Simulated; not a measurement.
PtS2N: single-point calculation

The run: single-point calculation of PtS2N (slab, 4 atoms in the cell). Method and program: DFT PBE+D3(BJ), scalar-relativistic, plane waves, PAW, spin-polarised.

The structure derives from an entry of the Crystallography Open Database. Figures and captions count atoms from 1; the log counts them from 0 in places.

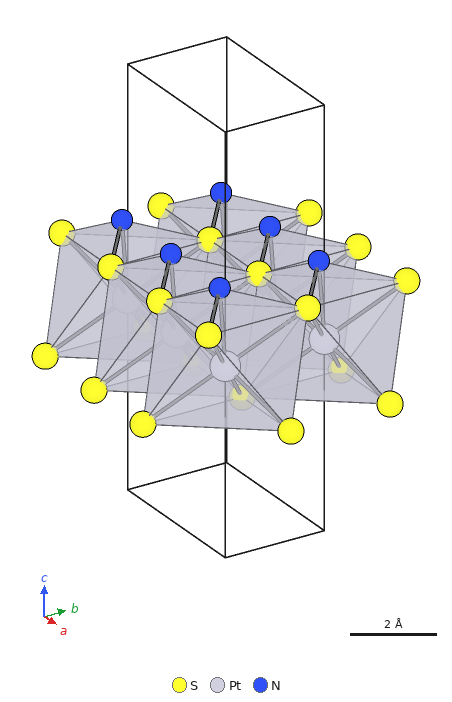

The structure (polyhedral view of the 2 × 1 repeat of the cell, with the vacuum cut short, seen slightly off an axis; polyhedra are completed across the faces of the cell).

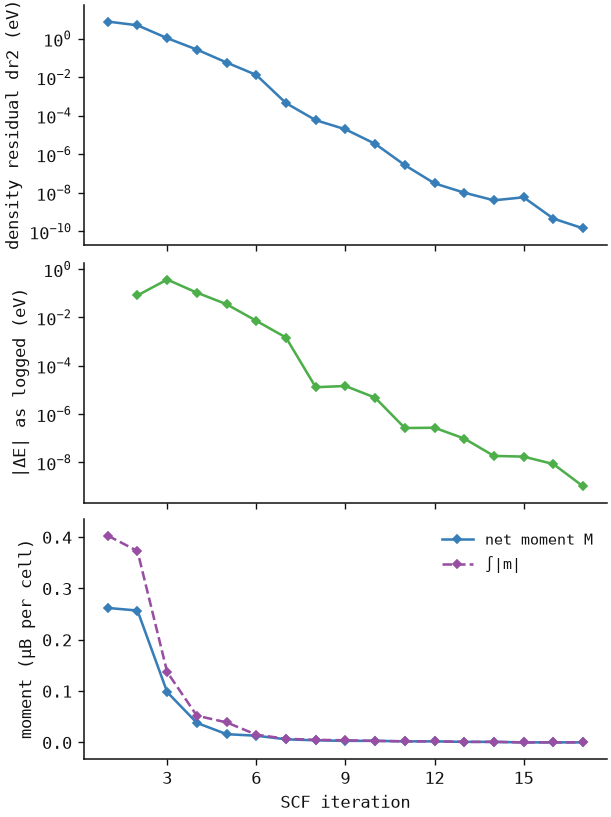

Convergence of the self-consistent field: density residual dr2, size of the energy change and magnetic moment against the SCF iteration. The residual falls almost steadily, with no more than small rises. The net moment goes from 0.3 to 0.0 μB per cell, and ∫|m| falls to zero.

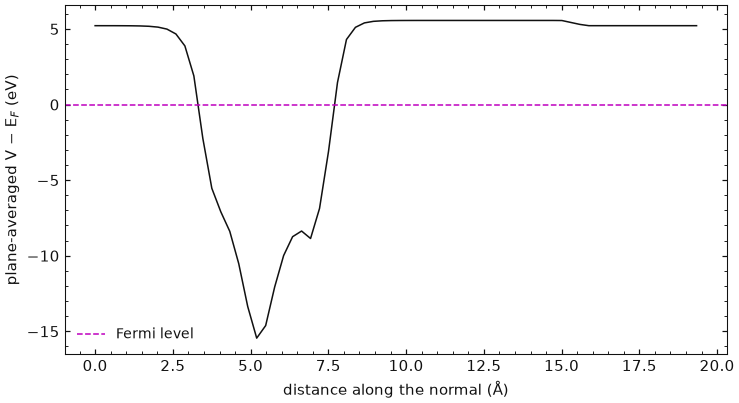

Plane average of the electrostatic potential energy of an electron across the cell, from the Fermi level. The vacuum level lies 5.56 eV above the Fermi level on the upper side and 5.22 eV on the lower.

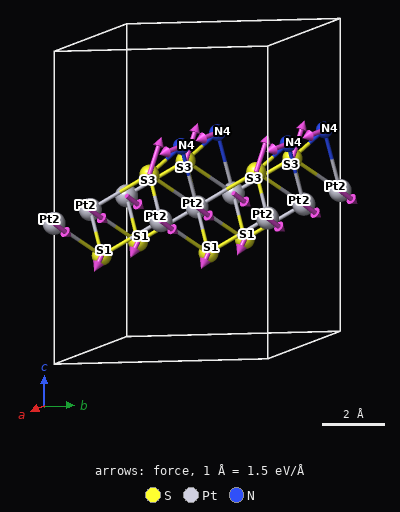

Forces on the atoms as pink arrows (ball-and-stick view of the 2 × 2 repeat of the cell, with the vacuum cut short, seen slightly off an axis; atoms are numbered from 1 in the order of the input). The largest act on S3 (1.96 eV/Å); N4 (1.44 eV/Å); Pt2 (1.35 eV/Å); S1 (0.90 eV/Å). The geometry is not a stationary point of this energy.

The input and output of the run follow.

### Input
```yaml
crystal:
  lattice:
    - [3.5414392908, 0.0, 0.0]
    - [-1.7707196454, 3.0669763918, 0.0]
    - [0.0, 0.0, 19.4835763951]
  atoms:
    - { symbol: S, position: [0.6666666667, 0.3333333333, 0.2053011172] }
    - { symbol: Pt, position: [0.0, 0.0, 0.2690362432] }
    - { symbol: S, position: [0.3333333333, 0.6666666667, 0.3327713693] }
    - { symbol: "N", position: [1.1111111111, -0.1111111111, 0.3743448455], spin: 3.0 }
basis:
  ecutwfc: 420
kpoints:
  mp_grid: { grid: [9, 9, 1] }
hamiltonian:
  xc: pbe
  dispersion: d3bj
scf:
  occupations: { method: gaussian, width: 0.05 }
output:
  forces: true
  eigenvalues: true
  populations: true
magnetization:
  spin_polarized: true
efield:
  axis: 3
  dipole_correction: true
  ramp_width: 0.04
```

Run as:
```bash
dft run input.yaml --threads 1 --pin off --max-ram 3072MiB --backend cpu --events-out ev --progress --plain --runs-dir out
```

### What the program printed
```
Engine: dft, x86_64-unknown-linux-gnu
Pseudopotentials: kind: paw
Pseudopotential: S, paw, valence charge 6, recommended cutoff 420 eV (normal), S.paw
Pseudopotential: Pt, paw, valence charge 18, recommended cutoff 420 eV (normal), Pt.paw
Pseudopotential: N, paw, valence charge 5, recommended cutoff 420 eV (normal), N.paw
Functional definition: PBE
  parameter kappa = 0.804
  parameter beta = 0.06672455060314922
  exchange = pbe_x(kappa = kappa, mu = beta*pi^2/3)
  correlation = pbe_c(beta = beta)
Crystal: 4 atoms, lattice volume = 211.621 Å³
Basis set: ecut = 420 eV, 4091 PW (Γ), exchange–correlation on 48×48×270 points (8 copies of the dense FFT grid, shifted against one another)
Bands: 23, of which v1, the nominal top of the filled ones, is band 18 counted from 1 (17 counted from 0)
Symmetry: 2 space group operations
k-points: 25 of 81 (time reversal used)
Non-local potential: S, projectors of the file, l = 0: 2, l = 1: 2, l = 2: 2
Non-local potential: Pt, projectors of the file, l = 0: 3, l = 1: 2, l = 2: 2, l = 3: 1
Non-local potential: N, projectors of the file, l = 0: 2, l = 1: 2, l = 2: 1
PAW form: soft (Blöchl's): semilocal exchange-correlation on the pseudo side does not see the compensation charge
PAW one-centre angular grid: S, 110 points (default); XC on 64 Gauss nodes
PAW one-centre angular grid: Pt, 590 points (default); XC on 64 Gauss nodes
PAW one-centre angular grid: N, 110 points (default); XC on 64 Gauss nodes
Initial density: superposition of atomic densities (neutral atoms: chi_scale 0, normalization atom)
Starting moments: Σ|m| = 3 μB on 1 of 4 sites
Initial wavefunctions: pseudopotential atomic-orbital guess
Functional: x = pbe(κ = 0.804, μ = 0.2195149727645171), c = pbe(β = 0.06672455060314922)
SCF iter   1: F=—  HF=-14709.914421 eV  |F-HF|=—  |Δ(HF+E_count)|=         —  Δρ=5.78e-2 (↑4.35e-2 ↓5.78e-2)  dr2=7.72e0  dr2_m=3.81e0  M=0.262 μB ∫|m|=0.403 μB  β_m=0.33  ethr=3.10e-3  p=-0.000 e·Å  D=-2.27e-6 V/Å  ΔV_dip=0.00 eV  dr2_dipole=2.80e-2  V_vac-E_F(+/−)=4.23/4.23 eV  ⟨swp⟩=9.5  Hψ=7118  notcnv=0
Mixer restart at iter 1: flushing history
efield: sawtooth ramp at fractional position 0.7698 (placed from the atoms, in the widest stretch of the axis that holds none; the zero of the levels goes with the place), width 0.0400; the density the first Hamiltonian is built on has a dipole p = -0.000 e·Å; the dipole correction subtracts the counter field D = -2.27e-6 V/Å, which shifts the + side's vacuum level by +0.00 eV against the − side's; the planar-averaged density in the ramp window peaks in size at 1.8e-6 e/Å³
preconditioner: auto → LDOS  [metal: Δε(μ)=0.005 eV  Ē_g=10.247 eV  σ=0.050 eV  W_gap=0.06  n_scr=12 (ndim 8)  ℏωp=13.3 eV  f_vac=0.669  D(μ)=4.34/eV (n_scr^D=10)]
spin=Collinear: LDOS preconditioning applied to the charge; magnetization (m = ρ↑ − ρ↓) channel mixes plain (no charge-response kernel on spin).
SCF iter   2: F=—  HF=-14709.832911 eV  |F-HF|=—  |Δ(HF+E_count)|=   8.15e-2  Δρ=3.97e-2 (↑3.25e-2 ↓3.97e-2)  dr2=4.95e0  dr2_m=1.85e0  M=0.257 μB ∫|m|=0.373 μB  β_m=0.62  ethr=3.10e-3  p=-0.003 e·Å  D=-2.47e-3 V/Å  ΔV_dip=0.05 eV  dr2_dipole=4.11e-2  V_vac-E_F(+/−)=4.34/4.29 eV  ⟨swp⟩=2.4  Hψ=2098  notcnv=0  defer=57
density mixer auto → msr1: a metal under ldos (density of states about μ 1.04 of a free-electron gas's, 12 screened modes)
SCF iter   3: F=—  HF=-14709.463667 eV  |F-HF|=—  |Δ(HF+E_count)|=   3.69e-1  Δρ=9.82e-3 (↑9.82e-3 ↓7.69e-3)  dr2=1.06e0  dr2_m=1.27e-2  M=0.098 μB ∫|m|=0.137 μB  β_m=0.77  ethr=3.10e-3  p=-0.018 e·Å  D=-1.56e-2 V/Å  ΔV_dip=0.30 eV  dr2_dipole=1.19e-2  V_vac-E_F(+/−)=4.96/4.65 eV  ⟨swp⟩=2.8  Hψ=2165  notcnv=0  defer=57
SCF iter   4: F=—  HF=-14709.357719 eV  |F-HF|=—  |Δ(HF+E_count)|=   1.06e-1  Δρ=5.06e-3 (↑5.06e-3 ↓3.84e-3)  dr2=2.71e-1  dr2_m=4.70e-3  M=0.038 μB ∫|m|=0.052 μB  β_m=0.70  ethr=3.03e-3  p=-0.043 e·Å  D=-3.70e-2 V/Å  ΔV_dip=0.72 eV  dr2_dipole=8.51e-3  V_vac-E_F(+/−)=5.62/4.90 eV  ⟨swp⟩=2.3  Hψ=1981  notcnv=0  defer=54
SCF iter   5: F=—  HF=-14709.322646 eV  |F-HF|=—  |Δ(HF+E_count)|=   3.51e-2  Δρ=3.22e-3 (↑3.22e-3 ↓2.12e-3)  dr2=5.79e-2  dr2_m=4.63e-3  M=0.016 μB ∫|m|=0.039 μB  β_m=0.85  ethr=7.74e-4  p=-0.037 e·Å  D=-3.20e-2 V/Å  ΔV_dip=0.62 eV  dr2_dipole=2.32e-4  V_vac-E_F(+/−)=5.71/5.08 eV  ⟨swp⟩=3.3  Hψ=1913  notcnv=0  defer=54
SCF iter   6: F=—  HF=-14709.315428 eV  |F-HF|=—  |Δ(HF+E_count)|=   7.22e-3  Δρ=9.62e-4 (↑9.12e-4 ↓9.62e-4)  dr2=1.31e-2  dr2_m=5.77e-5  M=0.013 μB ∫|m|=0.015 μB  β_m=0.76  ethr=1.66e-4  p=-0.022 e·Å  D=-1.91e-2 V/Å  ΔV_dip=0.37 eV  dr2_dipole=7.51e-4  V_vac-E_F(+/−)=5.53/5.16 eV  ⟨swp⟩=2.4  Hψ=1939  notcnv=0  defer=54
SCF iter   7: F=—  HF=-14709.313956 eV  |F-HF|=—  |Δ(HF+E_count)|=   1.47e-3  Δρ=3.09e-4 (↑2.41e-4 ↓3.09e-4)  dr2=4.53e-4  dr2_m=1.90e-5  M=0.006 μB ∫|m|=0.007 μB  β_m=0.76  ethr=3.74e-5  p=-0.022 e·Å  D=-1.86e-2 V/Å  ΔV_dip=0.36 eV  dr2_dipole=4.49e-6  V_vac-E_F(+/−)=5.57/5.21 eV  ⟨swp⟩=2.1  Hψ=1894  notcnv=0  defer=53
SCF iter   8: F=—  HF=-14709.313969 eV  |F-HF|=—  |Δ(HF+E_count)|=   1.29e-5  Δρ=8.76e-5 (↑8.49e-5 ↓8.76e-5)  dr2=5.89e-5  dr2_m=3.77e-6  M=0.004 μB ∫|m|=0.005 μB  β_m=0.77  ethr=1.29e-6  p=-0.021 e·Å  D=-1.81e-2 V/Å  ΔV_dip=0.35 eV  dr2_dipole=1.30e-6  V_vac-E_F(+/−)=5.57/5.21 eV  ⟨swp⟩=2.0  Hψ=1895  notcnv=0  defer=53
SCF iter   9: F=—  HF=-14709.313983 eV  |F-HF|=—  |Δ(HF+E_count)|=   1.45e-5  Δρ=4.03e-5 (↑4.03e-5 ↓3.96e-5)  dr2=1.98e-5  dr2_m=3.45e-7  M=0.003 μB ∫|m|=0.004 μB  β_m=0.80  ethr=1.68e-7  p=-0.021 e·Å  D=-1.79e-2 V/Å  ΔV_dip=0.35 eV  dr2_dipole=8.37e-7  V_vac-E_F(+/−)=5.56/5.22 eV  ⟨swp⟩=2.1  Hψ=1735  notcnv=0  defer=53
SCF iter  10: F=—  HF=-14709.313988 eV  |F-HF|=—  |Δ(HF+E_count)|=   4.77e-6  Δρ=1.59e-5 (↑1.59e-5 ↓1.47e-5)  dr2=3.50e-6  dr2_m=6.75e-8  M=0.003 μB ∫|m|=0.003 μB  β_m=0.77  ethr=5.66e-8  p=-0.021 e·Å  D=-1.78e-2 V/Å  ΔV_dip=0.35 eV  dr2_dipole=2.68e-7  V_vac-E_F(+/−)=5.56/5.22 eV  ⟨swp⟩=2.2  Hψ=1695  notcnv=0  defer=53
SCF iter  11: F=—  HF=-14709.313988 eV  |F-HF|=—  |Δ(HF+E_count)|=   2.64e-7  Δρ=7.37e-6 (↑6.25e-6 ↓7.37e-6)  dr2=2.74e-7  dr2_m=6.41e-8  M=0.002 μB ∫|m|=0.002 μB  β_m=0.85  ethr=1.00e-8  p=-0.021 e·Å  D=-1.77e-2 V/Å  ΔV_dip=0.35 eV  dr2_dipole=3.07e-8  V_vac-E_F(+/−)=5.56/5.22 eV  ⟨swp⟩=2.7  Hψ=1807  notcnv=0  defer=53
SCF iter  12: F=—  HF=-14709.313989 eV  |F-HF|=—  |Δ(HF+E_count)|=   2.71e-7  Δρ=4.85e-6 (↑4.85e-6 ↓4.66e-6)  dr2=3.10e-8  dr2_m=3.74e-8  M=0.002 μB ∫|m|=0.002 μB  β_m=0.92  ethr=7.82e-10  p=-0.021 e·Å  D=-1.77e-2 V/Å  ΔV_dip=0.35 eV  dr2_dipole=8.67e-10  V_vac-E_F(+/−)=5.56/5.22 eV  ⟨swp⟩=2.1  Hψ=1779  notcnv=0  defer=53
SCF iter  13: F=—  HF=-14709.313989 eV  |F-HF|=—  |Δ(HF+E_count)|=   9.70e-8  Δρ=2.98e-6 (↑2.56e-6 ↓2.98e-6)  dr2=1.02e-8  dr2_m=1.35e-8  M=0.001 μB ∫|m|=0.001 μB  β_m=0.96  ethr=8.86e-11  p=-0.021 e·Å  D=-1.77e-2 V/Å  ΔV_dip=0.35 eV  dr2_dipole=4.68e-10  V_vac-E_F(+/−)=5.56/5.22 eV  ⟨swp⟩=3.0  Hψ=2626  notcnv=0  defer=53
SCF iter  14: F=—  HF=-14709.313989 eV  |F-HF|=—  |Δ(HF+E_count)|=   1.85e-8  Δρ=1.93e-6 (↑1.93e-6 ↓1.84e-6)  dr2=4.09e-9  dr2_m=6.00e-9  M=0.001 μB ∫|m|=0.001 μB  β_m=0.98  ethr=2.90e-11  p=-0.021 e·Å  D=-1.77e-2 V/Å  ΔV_dip=0.35 eV  dr2_dipole=1.77e-11  V_vac-E_F(+/−)=5.56/5.22 eV  ⟨swp⟩=2.8  Hψ=2432  notcnv=0  defer=53
SCF iter  15: F=—  HF=-14709.313989 eV  |F-HF|=—  |Δ(HF+E_count)|=   1.73e-8  Δρ=8.57e-7 (↑7.60e-7 ↓8.57e-7)  dr2=5.86e-9  dr2_m=7.67e-10  M=0.000 μB ∫|m|=0.000 μB  β_m=0.94  ethr=1.17e-11  p=-0.021 e·Å  D=-1.77e-2 V/Å  ΔV_dip=0.35 eV  dr2_dipole=9.17e-10  V_vac-E_F(+/−)=5.56/5.22 eV  ⟨swp⟩=3.5  Hψ=2719  notcnv=0  defer=53
SCF iter  16: F=—  HF=-14709.313989 eV  |F-HF|=—  |Δ(HF+E_count)|=   8.54e-9  Δρ=2.48e-7 (↑2.48e-7 ↓2.34e-7)  dr2=4.61e-10  dr2_m=3.16e-11  M=0.000 μB ∫|m|=0.000 μB  β_m=0.90  ethr=1.17e-11  p=-0.021 e·Å  D=-1.77e-2 V/Å  ΔV_dip=0.35 eV  dr2_dipole=6.23e-11  V_vac-E_F(+/−)=5.56/5.22 eV  ⟨swp⟩=2.1  Hψ=1907  notcnv=0  defer=53
SCF iter  17: F=-14709.313989 eV  HF=-14709.313989 eV  |F-HF|=4.97e-10  |Δ(HF+E_count)|=   1.02e-9  Δρ=1.19e-7 (↑1.19e-7 ↓1.06e-7)  dr2=1.44e-10  dr2_m=2.58e-12  M=0.000 μB ∫|m|=0.000 μB  ethr=1.32e-12  p=-0.021 e·Å  D=-1.77e-2 V/Å  ΔV_dip=0.35 eV  dr2_dipole=1.35e-11  V_vac-E_F(+/−)=5.56/5.22 eV  ⟨swp⟩=11.4  Hψ=5071  notcnv=0
SCF 1 converged in 17 iterations: F = -14709.313989 eV  dr2 = 1.44e-10
  greatest PAW one-centre occupation: 1.000 electrons in one spin orbital (limit 2), on the Pt atom at site 1 (counted from 0), in its partial waves of l = 0
WARN: the starting moments were not kept: the SCF closed with an absolute magnetisation of 3.3e-6 μB, where they sum to 3 μB in size (1 site). That is at most 0.1 of that sum. Measured as dr2_m measures the in/out step, that magnetisation stands 1.6e-12 eV from none, at or under the dr2_threshold of 1.0e-7 eV: it is no larger than a step whose dr2_m would equal this threshold. The system may hold no moment; this SCF shows only that its start led to no more than that. To try another start: raise the starting moments (crystal.atoms[].spin, magnetization.per_species, magnetization.initial_magnetization, or on a non-collinear deck that types none of these the spinor_matrix: blocks that start its atoms; where the total moment is fixed, keep their sum and leave initial_magnetization as it is; typed ones take the place of any that the run laid by itself, positive ones on a crystal's lanthanoids without a Hubbard term where scf.initial_density.shell_occupations: [] is typed) or, if the notice of its spin-set hold's release reads "site moments contracting" or "site moments show no strong build", lengthen the hold (scf.mixing.spin_hold: { on: { confirm: 4 } }). Each may lead to a state that holds a moment. A second SCF, from the converged charge density, with the starting moments and any scf.initial_density.shell_occupations laid on it anew, would have followed, and was not run: the deck does not ask for one (magnetization.retry_lost_moments is false, the default). To let it run, set magnetization.retry_lost_moments: true and run the deck again, where that key's refused combinations let it; where memory then withholds it, that run's warning says so.
SCF converged after 17 iterations
Magnetization: 0.0000 μB (17.5000 up, 17.5000 down)
Absolute magnetization: 0.0000 μB (∫|ρ↑−ρ↓|, with the PAW one-centre terms)
Spin contamination: 0.0000 ħ² per cell (⟨S²⟩ above its minimum at these occupations)
Per-site moments (μB) at R_I (Å): [(9.475894639663033e-7, 0.9867837502313112), (7.794199763065058e-7, 0.8918346955422568), (-3.695552185826824e-8, 0.6540620728071928), (3.047712440437896e-8, 0.6540620728071928)]
Free energy (F): -14709.313989 eV
Harris-Foulkes:  -14709.313989 eV  (|F-HF|=4.97e-10)
Internal energy: -14709.309243 eV  (E = F + TS)
E sigma→0 (E₀):  -14709.311616 eV
Entropy (-TS):   -0.004746 eV (-1.187 meV/atom)
Fermi energy:    -0.532839 eV
Dipole field:    D = -0.017729 V/Å  (p = -0.020734 e·Å, saw-weighted, corrected)
Work function:   Φ+ = 5.5626 eV   Φ− = 5.2172 eV
Levels:          The Fermi level and band energies are counted from a zero that moves with the ramp; work functions are not
--- Per-component energies (eV) ---
  E_band       = -729.368559
  E_kinetic    = 982.808532
  E_local      = -23795.077204  (includes V_loc(G=0)·N_el)
  E_nonlocal   = 304.082838
  E_hartree    = 11324.965958
  E_xc         = -516.065759
  E_vxc        = -554.083432  (∫ρ·V_xc dr)
  E_paw        = -10781.180212  (= ΣΔE_a)
  E_vpaw       = -316.962934  (= ΣTr[D̂ρ^β])
  E_aug_tail   = 0.000276  (compensation charges beyond the density's cutoff)
  E_efield     = 0.000184  (sawtooth field / dipole correction)
  E_vefield    = -0.069060  (∫n·V_field dr)
  E_ewald      = 7772.200834
  E_disp       = -1.044688  (pairwise vdW)
  E_smearing   = -0.004746  (= −TS)
  E_closure    = -0.000000  (closes the sum)
  Σ components = -14709.313989   (vs F -14709.313989, Δ=0.00e0)
--- Forces (eV/Å), atoms counted from 1 ---
  atom   1  S      0.42075798    -0.24292474    -0.75607643
  atom   2  Pt    -0.96500496     0.55714588    -0.75693453
  atom   3  S     -0.67390938     0.38908176     1.79995641
  atom   4  N      1.21815450    -0.70330183    -0.28694773
  max |Σ_I F_I| component: 2.29e-6 eV/Å
--- Band table (eV; the first three rows and the last of 50) ---
  k-point 0 ↑: bands = ["-100.4168", "-54.8644", "-54.6205", "-54.5108", "-20.0021", "-15.1014", "-11.7521", "-8.3864", "-7.7453", "-6.6769", "-6.1632", "-5.5105", "-5.4593", "-4.3132", "-3.3532", "-2.3389", "-1.8508", "-0.2953", "0.0916", "1.3626", "3.9549", "4.0716", "4.8370"]
  k-point 1 ↑: bands = ["-100.4167", "-54.8649", "-54.6208", "-54.5130", "-19.9331", "-14.9949", "-11.9104", "-8.3444", "-7.6946", "-6.9305", "-5.9852", "-5.7769", "-5.3391", "-4.3554", "-3.2458", "-2.3604", "-1.9514", "-0.2563", "0.0177", "1.1345", "3.9003", "4.3015", "5.0929"]
  k-point 2 ↑: bands = ["-100.4166", "-54.8661", "-54.6218", "-54.5185", "-19.7523", "-14.7071", "-12.2782", "-8.3613", "-7.6458", "-7.2435", "-6.0712", "-5.6507", "-5.4434", "-4.1708", "-3.2814", "-2.8576", "-1.8064", "-0.4831", "-0.0754", "1.1928", "3.6203", "4.8433", "5.3465"]
  k-point 24 ↓: bands = ["-100.4163", "-54.8747", "-54.6295", "-54.5166", "-19.1254", "-14.3077", "-13.6790", "-8.3214", "-7.7297", "-7.5484", "-6.0394", "-5.3188", "-4.5475", "-4.2634", "-4.1333", "-3.5386", "-1.2229", "-0.4974", "0.5302", "2.0356", "2.5443", "4.8188", "6.3880"]
--- Löwdin populations: 4 sites ---
  site symbol       q [e]    m [muB]
     0      S      6.3047     0.0000
     1     Pt     17.3294     0.0000
     2      S      5.3583    -0.0000
     3      N      5.5832    -0.0000
  spilling = 0.012128 (of n_electrons = 35.000000)
```

### File populations.tsv
```
# site	symbol	l	j	q_up	q_dn
# orbitals = lowdin
# n_electrons = 35.000000
# spilling = 0.012128
0	S	0_3S	-	0.930143	0.930143
0	S	1_3P	-	2.222198	2.222197
1	Pt	0_5S	-	0.990594	0.990594
1	Pt	0_6S	-	0.363320	0.363320
1	Pt	1_5P	-	2.998090	2.998090
1	Pt	2_5D	-	4.312674	4.312673
2	S	0_3S	-	0.854146	0.854146
2	S	1_3P	-	1.825002	1.825002
3	N	0_2S	-	0.884711	0.884711
3	N	1_2P	-	1.906881	1.906881
```

### Key numbers

- outcome: converged
- electrons treated: 35
- free energy: −14709.3140 eV
- work function, top face: 5.56 eV
- work function, bottom face: 5.22 eV
- Fermi energy: −0.533 eV
- gap on the k-point mesh: none (metallic)
- net moment of the cell: 0.00 μB
- integrated absolute moment: 0.00 μB
- work function (upper face): 5.56 eV
- largest force (length of the vector): 1.961 eV/Å
- hardware: 1 thread of Intel Xeon (Granite Rapids), 96 GiB of memory available, shared host
- wall time: 23 s
- peak memory: 0.56 GiB

### Notes

Warnings of the run: some starting moments were not kept. Spin–orbit coupling is left out, which matters for Pt.
